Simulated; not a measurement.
# Al64N63 (V_N): charge-transition level (+1/0) of V_N above the valence top against share of exact exchange, fitted and tested on a withheld row

System: Al64N63 (V_N), 64 Al and 63 N in the cell. Cell as run: a = 14.686, b = 14.686, c = 11.753 Å, angles 125.1, 125.1, 94.5°, 127 atoms. From the study “How the gap and the level of V_N in AlN (P6_3mc) follow the exchange fraction”.

Method: plane-wave PAW DFT; relaxations with PBEsol, then single points with PBEsol and PBE0 form with several shares of exact exchange, on supercells at fixed charge in a uniform background. Settings shared by all rows: PAW set soft 1. The atoms were held at the semilocal structure, so a distortion that exact exchange would bring is missing. Only the charges 0 and +1 were run, each from one start, so (+1/0) need not be a change between stable states. Limits: sampling at the zone centre alone can move energies of charged and open-shell states by tenths of an eV or more in cells of this size; the structures are those of PBEsol; force components of up to 0.38 eV/Å remain in a run at the final settings.

One row a share; atoms held at the PBEsol structures; the zone centre alone.

Computed values, one withheld:

| share of exact exchange | charge-transition level (+1/0) of V_N above the valence top (eV) |
| --- | --- |
| 0.1 | 3.857 |
| 0.2 | 4.392 |
| 0.25 | 4.662 |
| 0.3 | ? |
| 0.4 | 5.479 |

**Question.** What charge-transition level (+1/0) of V_N above the valence top should the row at share of exact exchange = 0.3 hold? Fit a suitable law to the other rows.

**Law.** With the atoms held, the exchange term enters the Hamiltonian in proportion to its share α and the orbitals change little, so a charge-transition level of a localised state, formed from total energies and counted from the valence top, moves nearly on a straight line in α. In symbols, E = c0 + c1 α, with charge-transition level (+1/0) of V_N above the valence top in eV.

**Fit.** Least squares on 4 rows: the means are 0.2375 for α and 4.5975 for the value; the sums about the means are Sxx = 0.046875 and Sxy = 0.253575. So c1 = Sxy/Sxx = 5.4096 and c0 = 4.5975 − c1 × 0.2375 = 3.31272.

| share of exact exchange | α | computed | fit | computed − fit |
| --- | --- | --- | --- | --- |
| 0.1 | 0.1 | 3.857 | 3.8537 | 0.0033 |
| 0.2 | 0.2 | 4.392 | 4.3946 | -0.0026 |
| 0.25 | 0.25 | 4.662 | 4.6651 | -0.0031 |
| 0.4 | 0.4 | 5.479 | 5.4766 | 0.0024 |

The slope is 0.541 eV for each 0.1 of exact exchange.

**Prediction.** At share of exact exchange = 0.3, α = 0.3, so the law predicts 4.9356 eV. The computed value is 4.933 eV, 0.0026 below the prediction (0.1 % of it). The row lies between fitted rows, so this is an interpolation. The miss is about equal to the rms residual of the fit, 0.0029.

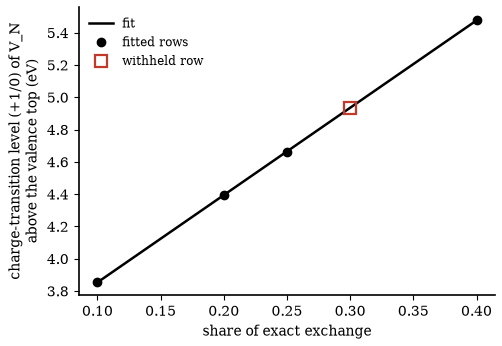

The rows, the fitted law and the withheld row.

Wall times in the study that this comes from, which may hold more runs than are used here, on shared hosts:

| run | level | formula | atoms | charge | k-mesh | cutoff | hardware | runs | wall time |
| --- | --- | --- | --- | --- | --- | --- | --- | --- | --- |
| SCF and fields at the nuclei, from a saved state | PBE0-type hybrid, spin-polarised | Al64N63 | 127 | 0 | 1×1×1 | 420 eV | 1 × NVIDIA GB200 (shared by up to 2 runs) with 32 threads of Arm Neoverse V2 | 3 | 24 to 29 s each |
| SCF, from a saved state | PBE0-type hybrid | Al64N63 | 127 | +1 | 1×1×1 | 420 eV | 1 × NVIDIA GB200 (shared by up to 2 runs) with 32 threads of Arm Neoverse V2 | 3 | 9.6 to 13 s each |
| SCF and bands | PBE0-type hybrid | AlN | 16 | 0 | 2×2×2 | 420 eV | 1 × NVIDIA GB200 (shared by up to 2 runs) with 32 threads of Arm Neoverse V2 | 3 | 90 s to 2 min each |
| place-levels (post-processing) | PBE0-type hybrid | Al64N63 | 127 | 0 | – | – | 32 threads of Arm Neoverse V2 | 1 | 0.17 s |

Each time is that of one step. Some steps read the files of earlier runs, which need not all be listed here.

[Hosts, paths, dates, database ids (printed as entryN), source tags and the programs' standing remarks are cut or masked in the printed files.]
